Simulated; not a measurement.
# Relaxation around Ta on the Ge site in Ge₃N₄

Ta on the Ge site in Ge₃N₄, a crystal with space group P6₃/m: neutral, in a supercell of 56 atoms whose total spin moment was set to 1 μB. The atoms were relaxed with PBEsol.

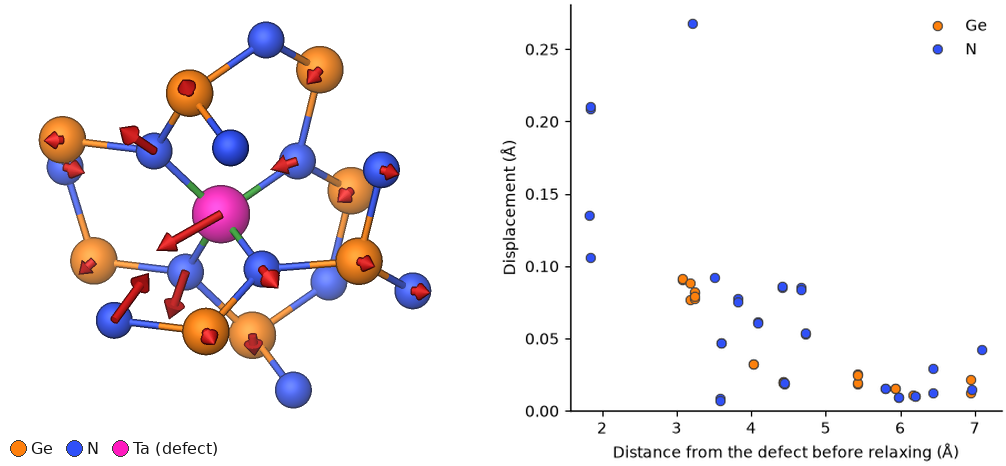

Left: the surroundings of the defect before relaxing, with arrows 5 times as long as the displacements. Right: how far each other atom moves.

The nearest neighbours of the Ta atom are four N. Their distance from it grows from 1.84 to 1.97 Å on average. They don't all do so alike: afterwards they lie between 1.94 and 2.04 Å away. Ta itself leaves the site's centre by 0.29 Å. The largest displacement of another atom is 0.27 Å; beyond 4.0 Å, half the shortest distance between a defect and its periodic image, no atom moves by more than 0.09 Å.

Cost of the run (relaxation of atoms, PBEsol, spin-polarised, TaGe23N32, 56 atoms, k-mesh 1×1×1, cutoff 420 eV): 90 s of wall time on 4 threads of Intel Xeon at 2.60GHz (Ice Lake), shared host.
